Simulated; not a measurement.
SiBr2ClF: molecular dynamics

- system: SiBr2ClF, SMILES F[Si](Cl)(Br)Br
- method: RKS revPBE-d3bj/6-31G*

The geometry comes from this level: PBE0-D4/def2-TZVP. Figures and captions count atoms from 1; the log counts them from 0 in places.

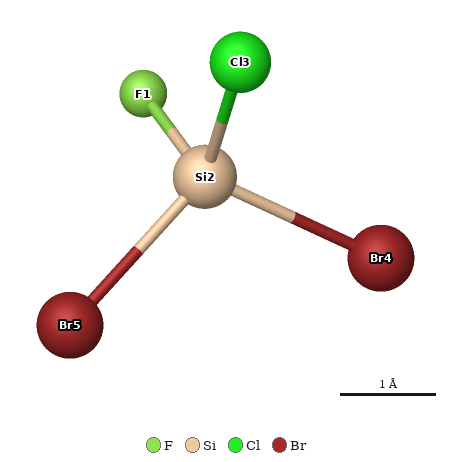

*The structure as given in the input (ball-and-stick view, seen at a tilt; atoms are numbered from 1 in the order of the input).*

Bond lengths as drawn: Br–Si 2.18 Å, Cl–Si 2.02 Å and F–Si 1.58 Å.

The input
```yaml
crystal:
  periodic: [false, false, false]
  atoms:
    - {symbol: F, position_ang: [0.841943, -1.079618, 0.955809]}
    - {symbol: Si, position_ang: [0.034263, -0.063727, 0.059157]}
    - {symbol: Cl, position_ang: [-1.526518, 0.619697, 1.140451]}
    - {symbol: Br, position_ang: [-0.667093, -1.125862, -1.712844]}
    - {symbol: Br, position_ang: [1.367205, 1.575910, -0.483972]}
basis:
  gaussian: {orbitals: "6-31G*"}
hamiltonian: {xc: {name: revPBE}, dispersion: d3bj}
md: {timestep: 0.5 fs, n_steps: 20, ensemble: nvt_nose_hoover, temperature: 300, initial_velocities: maxwell_boltzmann, seed: 163}
```

Run on 4 threads of Arm Neoverse V1, 23 GiB of memory available, shared host.

Launched with:
```bash
dft run in.yaml --threads 4 --pin off --events-out ev --progress --plain --max-ram 10444MiB
```

Log
```
Functional definition: revPBE
  name "revPBE"
  cite "Zhang & Yang, Phys. Rev. Lett. 80, 890 (1998) doi:10.1103/PhysRevLett.80.890"
  cite "Perdew, Burke & Ernzerhof, Phys. Rev. Lett. 77, 3865 (1996) doi:10.1103/PhysRevLett.77.3865"
  parameter kappa = 1.245
  parameter beta = 0.06672455060314922
  exchange = pbe_x(kappa = kappa, mu = beta*pi^2/3)
  correlation = pbe_c(beta = beta)
1261 factors; their error is unknown
mean field evaluation 1: about -163179.5559 eV, gradient 3.1e1 eV
mean field evaluation 2: about -163175.0385 eV, gradient 6.3e1 eV
mean field evaluation 4: about -163181.0527 eV, gradient 2.1e0 eV
mean field evaluation 8: about -163181.0042 eV, gradient 1.6e-1 eV
mean field evaluation 16: about -163181.0042 eV, gradient 8.9e-6 eV
mean field -163181.00420660 eV, -5996.7912965353 hartree, gradient 8.9e-6 eV, S^2 0.000000; 0 other end points of the search recorded, 0 dependent functions left out
the calculation of the forces begins
reference -163181.00424759 eV, -5996.7912980417 hartree; 55, 55 occupied and 68, 68 virtual orbitals, 1261 factors
md step     0: t =     0.00 fs  T =   300.0 K  F+E_penalty+E_count = -163181.45907306 eV  E_kin = 0.116334 eV  conserved = -163181.34273906 eV  (26 SCF iters)
these checks for a lower state are left out or cut short: starts, cluster_reference, orbital_swaps, neighbouring_geometries, increment
1261 factors; their error is unknown
mean field -163181.00978148 eV, -5996.7915014082 hartree, gradient 2.4e-5 eV, S^2 0.000000; 0 other end points of the search recorded, 0 dependent functions left out
[... from here on the field's lines of each further geometry are left out, up to the last ...]
md step     1: t =     0.50 fs  T =   314.3 K  F+E_penalty+E_count = -163181.46462648 eV  E_kin = 0.121877 eV  conserved = -163181.34274957 eV  (29 SCF iters)
md step     2: t =     1.00 fs  T =   326.0 K  F+E_penalty+E_count = -163181.46917106 eV  E_kin = 0.126414 eV  conserved = -163181.34275713 eV  (29 SCF iters)
md step     3: t =     1.50 fs  T =   334.8 K  F+E_penalty+E_count = -163181.47257267 eV  E_kin = 0.129810 eV  conserved = -163181.34276155 eV  (28 SCF iters)
md step     4: t =     2.00 fs  T =   340.3 K  F+E_penalty+E_count = -163181.47474445 eV  E_kin = 0.131978 eV  conserved = -163181.34276305 eV  (29 SCF iters)
md step     5: t =     2.50 fs  T =   342.7 K  F+E_penalty+E_count = -163181.47564574 eV  E_kin = 0.132878 eV  conserved = -163181.34276197 eV  (29 SCF iters)
md step     6: t =     3.00 fs  T =   341.7 K  F+E_penalty+E_count = -163181.47527924 eV  E_kin = 0.132512 eV  conserved = -163181.34275843 eV  (29 SCF iters)
md step     7: t =     3.50 fs  T =   337.6 K  F+E_penalty+E_count = -163181.47368767 eV  E_kin = 0.130922 eV  conserved = -163181.34275282 eV  (29 SCF iters)
md step     8: t =     4.00 fs  T =   330.6 K  F+E_penalty+E_count = -163181.47094850 eV  E_kin = 0.128185 eV  conserved = -163181.34274533 eV  (29 SCF iters)
md step     9: t =     4.50 fs  T =   320.8 K  F+E_penalty+E_count = -163181.46716889 eV  E_kin = 0.124409 eV  conserved = -163181.34273626 eV  (29 SCF iters)
md step    10: t =     5.00 fs  T =   308.7 K  F+E_penalty+E_count = -163181.46248029 eV  E_kin = 0.119724 eV  conserved = -163181.34272625 eV  (29 SCF iters)
md step    11: t =     5.50 fs  T =   294.7 K  F+E_penalty+E_count = -163181.45703033 eV  E_kin = 0.114281 eV  conserved = -163181.34271385 eV  (29 SCF iters)
md step    12: t =     6.00 fs  T =   279.1 K  F+E_penalty+E_count = -163181.45098448 eV  E_kin = 0.108241 eV  conserved = -163181.34270258 eV  (29 SCF iters)
md step    13: t =     6.50 fs  T =   262.5 K  F+E_penalty+E_count = -163181.44451073 eV  E_kin = 0.101774 eV  conserved = -163181.34269075 eV  (28 SCF iters)
md step    14: t =     7.00 fs  T =   245.1 K  F+E_penalty+E_count = -163181.43778306 eV  E_kin = 0.095054 eV  conserved = -163181.34267965 eV  (29 SCF iters)
md step    15: t =     7.50 fs  T =   227.6 K  F+E_penalty+E_count = -163181.43097269 eV  E_kin = 0.088251 eV  conserved = -163181.34266892 eV  (29 SCF iters)
md step    16: t =     8.00 fs  T =   210.3 K  F+E_penalty+E_count = -163181.42424657 eV  E_kin = 0.081534 eV  conserved = -163181.34265875 eV  (29 SCF iters)
md step    17: t =     8.50 fs  T =   193.6 K  F+E_penalty+E_count = -163181.41776362 eV  E_kin = 0.075060 eV  conserved = -163181.34264930 eV  (29 SCF iters)
md step    18: t =     9.00 fs  T =   177.9 K  F+E_penalty+E_count = -163181.41167152 eV  E_kin = 0.068978 eV  conserved = -163181.34264011 eV  (27 SCF iters)
md step    19: t =     9.50 fs  T =   163.6 K  F+E_penalty+E_count = -163181.40610556 eV  E_kin = 0.063424 eV  conserved = -163181.34263119 eV  (22 SCF iters)
the calculation of the forces begins
reference -163180.94832139 eV, -5996.7892427915 hartree; 55, 55 occupied and 68, 68 virtual orbitals, 1261 factors
1261 factors; their error is unknown
mean field -163180.94828027 eV, -5996.7892412804 hartree, gradient 7.0e-6 eV, S^2 0.000000; 1 other end points of the search recorded, 0 dependent functions left out
the calculation of the forces begins
reference -163180.94832139 eV, -5996.7892427915 hartree; 55, 55 occupied and 68, 68 virtual orbitals, 1261 factors
md step    20: t =    10.00 fs  T =   150.9 K  F+E_penalty+E_count = -163181.40118842 eV  E_kin = 0.058517 eV  conserved = -163181.34262459 eV  (27 SCF iters)
```

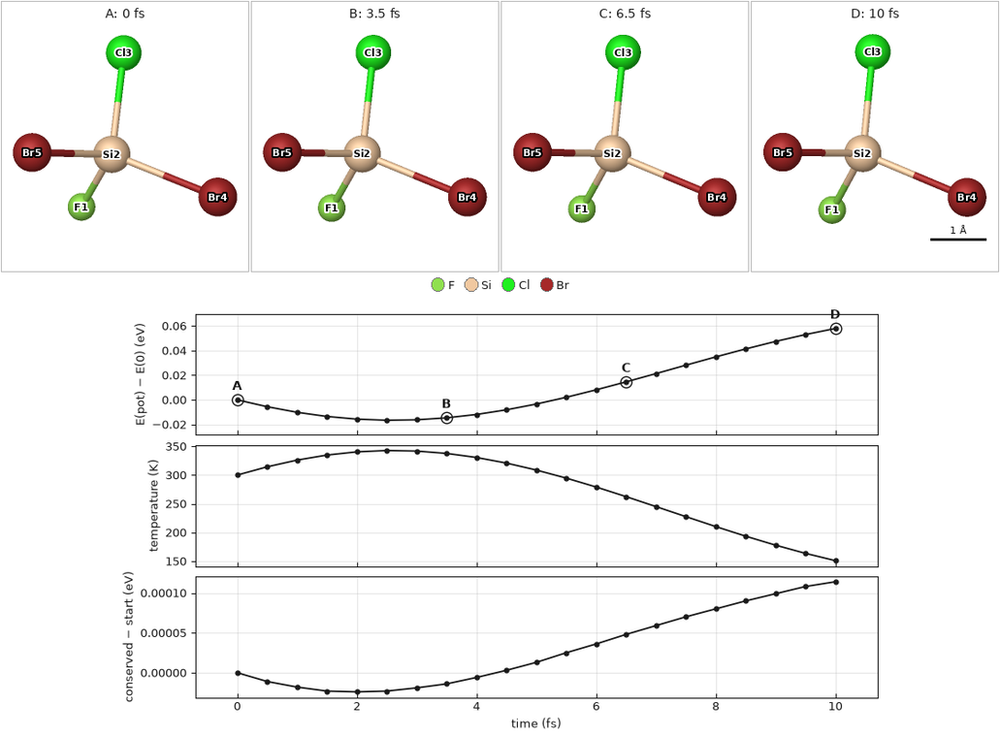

*Frames of the molecular dynamics (ball-and-stick, seen at a tilt) above the curves, on which the letters mark them.*

The trajectory kept here has 21 frames over 10 fs. The temperature starts at 300 K, ranges from 151 to 343 K and averages 229 K over the second half. The potential energy ends 0.058 eV above its first value. The conserved quantity stays within 0.00014 eV. After an unweighted best fit of the last frame on the first, the root-mean-square displacement is 0.04 Å, and F1 has moved furthest (0.07 Å).

```
Total energy: -163181.40122954 eV, -5996.8058868591 hartree
Atom 0 at     0.860989    -1.151862     0.969729 Å, force    -0.810302     1.140628    -0.842520 eV/Å
Atom 1 at     0.017162    -0.044917     0.029368 Å, force     1.102873    -1.487810     1.694024 eV/Å
Atom 2 at    -1.526656     0.642299     1.152117 Å, force    -0.409873     0.154386     0.246041 eV/Å
Atom 3 at    -0.654833    -1.122707    -1.708338 Å, force    -0.416703    -0.470424    -0.888583 eV/Å
Atom 4 at     1.356488     1.573293    -0.486493 Å, force     0.534006     0.663220    -0.208962 eV/Å
Dipole moment:    -0.043410     0.105597    -0.168394 e Å
```

Trajectory as extended XYZ (Å, eV, eV/Å), 21 frames, from step=0 to step=20
```
5
Properties=species:S:1:pos:R:3:forces:R:3 step=0 time_fs=0.0 energy=-163181.45907 temperature=300.0
F     0.8419   -1.0796    0.9558    0.7685  -0.9816   0.8856
Si    0.0343   -0.0637    0.0592   -0.3091   0.5232  -0.6370
Cl   -1.5265    0.6197    1.1405   -0.6041   0.2685   0.4095
Br   -0.6671   -1.1259   -1.7128   -0.2140  -0.2853  -0.5020
Br    1.3672    1.5759   -0.4840    0.3586   0.4753  -0.1560
5
Properties=species:S:1:pos:R:3:forces:R:3 step=1 time_fs=0.5 energy=-163181.46463 temperature=314.3
F     0.8428   -1.0832    0.9564    0.6576  -0.8384   0.7638
Si    0.0331   -0.0625    0.0574   -0.1959   0.3778  -0.4850
Cl   -1.5262    0.6207    1.1408   -0.6055   0.2680   0.4087
Br   -0.6664   -1.1256   -1.7124   -0.2267  -0.2967  -0.5270
Br    1.3665    1.5756   -0.4840    0.3705   0.4893  -0.1605
5
Properties=species:S:1:pos:R:3:forces:R:3 step=2 time_fs=1.0 energy=-163181.46917 temperature=326.0
F     0.8438   -1.0868    0.9570    0.5458  -0.6935   0.6411
Si    0.0319   -0.0612    0.0555   -0.0829   0.2314  -0.3313
Cl   -1.5258    0.6217    1.1412   -0.6059   0.2671   0.4072
Br   -0.6657   -1.1253   -1.7120   -0.2394  -0.3082  -0.5520
Br    1.3659    1.5753   -0.4841    0.3824   0.5032  -0.1650
5
Properties=species:S:1:pos:R:3:forces:R:3 step=3 time_fs=1.5 energy=-163181.47257 temperature=334.8
F     0.8448   -1.0906    0.9578    0.4344  -0.5486   0.5187
Si    0.0307   -0.0598    0.0537    0.0288   0.0856  -0.1774
Cl   -1.5255    0.6227    1.1415   -0.6052   0.2658   0.4050
Br   -0.6650   -1.1251   -1.7116   -0.2521  -0.3198  -0.5770
Br    1.3653    1.5751   -0.4842    0.3942   0.5171  -0.1694
5
Properties=species:S:1:pos:R:3:forces:R:3 step=4 time_fs=2.0 energy=-163181.47474 temperature=340.3
F     0.8459   -1.0944    0.9586    0.3245  -0.4052   0.3980
Si    0.0295   -0.0585    0.0518    0.1378  -0.0582  -0.0247
Cl   -1.5253    0.6237    1.1420   -0.6034   0.2639   0.4020
Br   -0.6643   -1.1249   -1.7113   -0.2646  -0.3312  -0.6017
Br    1.3646    1.5748   -0.4843    0.4058   0.5307  -0.1737
5
Properties=species:S:1:pos:R:3:forces:R:3 step=5 time_fs=2.5 energy=-163181.47565 temperature=342.7
F     0.8470   -1.0983    0.9595    0.2170  -0.2643   0.2800
Si    0.0284   -0.0572    0.0499    0.2432  -0.1986   0.1258
Cl   -1.5251    0.6247    1.1424   -0.6005   0.2615   0.3982
Br   -0.6637   -1.1246   -1.7109   -0.2770  -0.3427  -0.6261
Br    1.3640    1.5746   -0.4844    0.4173   0.5441  -0.1779
5
Properties=species:S:1:pos:R:3:forces:R:3 step=6 time_fs=3.0 energy=-163181.47528 temperature=341.7
F     0.8482   -1.1022    0.9604    0.1129  -0.1271   0.1655
Si    0.0272   -0.0559    0.0481    0.3441  -0.3346   0.2730
Cl   -1.5249    0.6258    1.1429   -0.5963   0.2585   0.3936
Br   -0.6630   -1.1244   -1.7106   -0.2892  -0.3540  -0.6500
Br    1.3634    1.5744   -0.4845    0.4286   0.5571  -0.1820
5
Properties=species:S:1:pos:R:3:forces:R:3 step=7 time_fs=3.5 energy=-163181.47369 temperature=337.6
F     0.8494   -1.1061    0.9613    0.0126   0.0056   0.0554
Si    0.0261   -0.0546    0.0462    0.4399  -0.4652   0.4159
Cl   -1.5248    0.6269    1.1434   -0.5910   0.2550   0.3881
Br   -0.6624   -1.1242   -1.7103   -0.3011  -0.3651  -0.6735
Br    1.3628    1.5742   -0.4846    0.4395   0.5697  -0.1859
5
Properties=species:S:1:pos:R:3:forces:R:3 step=8 time_fs=4.0 energy=-163181.47095 temperature=330.6
F     0.8505   -1.1100    0.9622   -0.0831   0.1329  -0.0498
Si    0.0250   -0.0534    0.0444    0.5301  -0.5896   0.5540
Cl   -1.5247    0.6280    1.1439   -0.5843   0.2509   0.3818
Br   -0.6617   -1.1240   -1.7100   -0.3128  -0.3760  -0.6963
Br    1.3623    1.5740   -0.4847    0.4502   0.5818  -0.1896
5
Properties=species:S:1:pos:R:3:forces:R:3 step=9 time_fs=4.5 energy=-163181.46717 temperature=320.8
F     0.8517   -1.1139    0.9631   -0.1740   0.2544  -0.1496
Si    0.0240   -0.0522    0.0427    0.6141  -0.7073   0.6865
Cl   -1.5247    0.6291    1.1445   -0.5765   0.2462   0.3747
Br   -0.6611   -1.1239   -1.7097   -0.3241  -0.3867  -0.7185
Br    1.3617    1.5738   -0.4848    0.4604   0.5933  -0.1931
5
Properties=species:S:1:pos:R:3:forces:R:3 step=10 time_fs=5.0 energy=-163181.46248 temperature=308.7
F     0.8528   -1.1178    0.9640   -0.2596   0.3696  -0.2436
Si    0.0230   -0.0511    0.0410    0.6917  -0.8177   0.8130
Cl   -1.5247    0.6302    1.1451   -0.5673   0.2408   0.3667
Br   -0.6605   -1.1237   -1.7095   -0.3350  -0.3970  -0.7398
Br    1.3611    1.5737   -0.4849    0.4702   0.6042  -0.1963
5
Properties=species:S:1:pos:R:3:forces:R:3 step=11 time_fs=5.5 energy=-163181.45703 temperature=294.7
F     0.8540   -1.1216    0.9649   -0.3398   0.4782  -0.3316
Si    0.0220   -0.0500    0.0394    0.7627  -0.9205   0.9331
Cl   -1.5247    0.6313    1.1457   -0.5569   0.2349   0.3579
Br   -0.6598   -1.1235   -1.7093   -0.3456  -0.4069  -0.7602
Br    1.3606    1.5736   -0.4851    0.4796   0.6144  -0.1992
5
Properties=species:S:1:pos:R:3:forces:R:3 step=12 time_fs=6.0 energy=-163181.45098 temperature=279.1
F     0.8550   -1.1253    0.9657   -0.4144   0.5798  -0.4134
Si    0.0212   -0.0490    0.0378    0.8269  -1.0155   1.0465
Cl   -1.5248    0.6325    1.1463   -0.5452   0.2283   0.3482
Br   -0.6592   -1.1234   -1.7091   -0.3557  -0.4164  -0.7795
Br    1.3601    1.5735   -0.4852    0.4884   0.6237  -0.2019
5
Properties=species:S:1:pos:R:3:forces:R:3 step=13 time_fs=6.5 energy=-163181.44451 temperature=262.5
F     0.8560   -1.1290    0.9665   -0.4834   0.6745  -0.4889
Si    0.0204   -0.0481    0.0364    0.8843  -1.1025   1.1530
Cl   -1.5249    0.6337    1.1469   -0.5322   0.2211   0.3378
Br   -0.6587   -1.1233   -1.7089   -0.3653  -0.4254  -0.7978
Br    1.3596    1.5734   -0.4853    0.4966   0.6322  -0.2041
5
Properties=species:S:1:pos:R:3:forces:R:3 step=14 time_fs=7.0 energy=-163181.43778 temperature=245.1
F     0.8570   -1.1326    0.9672   -0.5466   0.7621  -0.5580
Si    0.0197   -0.0474    0.0350    0.9350  -1.1814   1.2524
Cl   -1.5251    0.6349    1.1476   -0.5181   0.2133   0.3267
Br   -0.6581   -1.1231   -1.7087   -0.3744  -0.4338  -0.8149
Br    1.3591    1.5733   -0.4855    0.5041   0.6398  -0.2061
5
Properties=species:S:1:pos:R:3:forces:R:3 step=15 time_fs=7.5 energy=-163181.43097 temperature=227.6
F     0.8579   -1.1361    0.9678   -0.6043   0.8426  -0.6209
Si    0.0190   -0.0467    0.0337    0.9790  -1.2523   1.3445
Cl   -1.5252    0.6361    1.1483   -0.5028   0.2049   0.3148
Br   -0.6575   -1.1230   -1.7086   -0.3830  -0.4417  -0.8308
Br    1.3586    1.5733   -0.4856    0.5110   0.6465  -0.2076
5
Properties=species:S:1:pos:R:3:forces:R:3 step=16 time_fs=8.0 energy=-163181.42425 temperature=210.3
F     0.8587   -1.1395    0.9684   -0.6563   0.9160  -0.6774
Si    0.0185   -0.0461    0.0326    1.0164  -1.3151   1.4292
Cl   -1.5255    0.6373    1.1490   -0.4863   0.1960   0.3022
Br   -0.6569   -1.1229   -1.7085   -0.3909  -0.4489  -0.8453
Br    1.3582    1.5732   -0.4858    0.5172   0.6521  -0.2087
5
Properties=species:S:1:pos:R:3:forces:R:3 step=17 time_fs=8.5 energy=-163181.41776 temperature=193.6
F     0.8594   -1.1428    0.9689   -0.7028   0.9824  -0.7278
Si    0.0180   -0.0456    0.0316    1.0473  -1.3700   1.5066
Cl   -1.5257    0.6385    1.1498   -0.4687   0.1864   0.2890
Br   -0.6564   -1.1229   -1.7084   -0.3983  -0.4554  -0.8584
Br    1.3577    1.5732   -0.4860    0.5226   0.6566  -0.2095
5
Properties=species:S:1:pos:R:3:forces:R:3 step=18 time_fs=9.0 energy=-163181.41167 temperature=177.9
F     0.8600   -1.1460    0.9693   -0.7439   1.0419  -0.7720
Si    0.0176   -0.0453    0.0307    1.0719  -1.4170   1.5765
Cl   -1.5260    0.6398    1.1505   -0.4501   0.1763   0.2752
Br   -0.6559   -1.1228   -1.7084   -0.4051  -0.4612  -0.8700
Br    1.3573    1.5732   -0.4861    0.5272   0.6600  -0.2098
5
Properties=species:S:1:pos:R:3:forces:R:3 step=19 time_fs=9.5 energy=-163181.40611 temperature=163.6
F     0.8606   -1.1490    0.9695   -0.7797   1.0946  -0.8102
Si    0.0174   -0.0450    0.0300    1.0904  -1.4562   1.6390
Cl   -1.5263    0.6410    1.1513   -0.4304   0.1656   0.2609
Br   -0.6553   -1.1227   -1.7083   -0.4112  -0.4662  -0.8801
Br    1.3569    1.5732   -0.4863    0.5310   0.6622  -0.2096
5
Properties=species:S:1:pos:R:3:forces:R:3 step=20 time_fs=10.0 energy=-163181.40119 temperature=150.9
F     0.8610   -1.1519    0.9697   -0.8103   1.1406  -0.8425
Si    0.0172   -0.0449    0.0294    1.1029  -1.4878   1.6940
Cl   -1.5267    0.6423    1.1521   -0.4099   0.1544   0.2460
Br   -0.6548   -1.1227   -1.7083   -0.4167  -0.4704  -0.8886
Br    1.3565    1.5733   -0.4865    0.5340   0.6632  -0.2090
```

Results in brief

| quantity | value |
| --- | --- |
| outcome | finished |
| mean temperature over the second half | 229 K |
| trajectory | 20 steps, 10 fs |
| ensemble | nvt_nose_hoover |
| temperature in the input | 300 K |
| time step | 0.5 fs |
| potential energy (last step) | −163181.4012 eV |
| mean-field energy (last step) | −163180.9483 eV |
| dispersion energy (last step) | −0.4529 eV |
| SCF solution under orbital rotations (last step) | stable |
| largest force (length of the vector) (last step) | 2.510 eV/Å |
| dipole moment (last step) | 0.98 D |
| wall time | 29 s (CPU time 1.8 min) |
| peak memory | 0.19 GiB |

Remarks

So short a trajectory is not equilibrated.
